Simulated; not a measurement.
# Density of states of 1H-TaS₂ monolayer

1H-TaS₂ monolayer; a = 3.338 Å in the plane. Calculated with the LDA functional (a plane-wave cutoff of 420 eV and 12 × 12 × 1 k-points). The curves are smoothed (Gaussian, σ = 0.15 eV). Zero is the Fermi level.

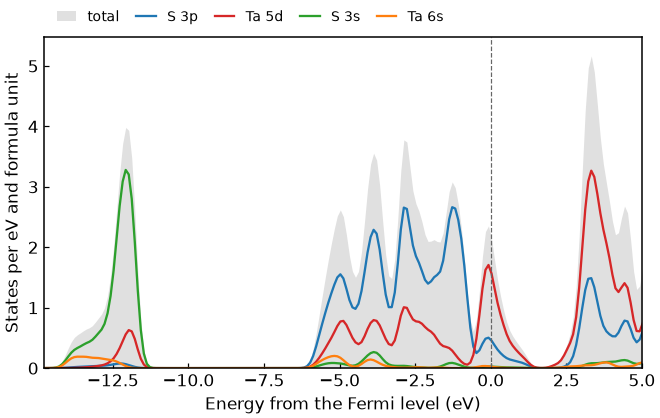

At the Fermi level lie 2.4 states per eV and formula unit, mostly Ta 5d (73 %) with S 3p (21 %). The Fermi level lies at a peak of the curve, which within 1.5 eV falls to 0.61 below and 0.037 above. The tallest filled peak in the plot stands near −12.1 eV and is mainly S 3s (82 %) with Ta 5d (14 %).

Spin–orbit coupling is left out; with Ta it would split and shift some states. The real material distorts into a charge-density wave below some temperature, which this small cell can't hold.

Measured cost: 6.3 s on 8 threads of Intel Xeon at 2.60GHz (Ice Lake), shared host (SCF, states at listed k-points, fields at the nuclei and DOS, LDA, spin-polarised, TaS2, 3 atoms, k-mesh 12×12×1, cutoff 420 eV).
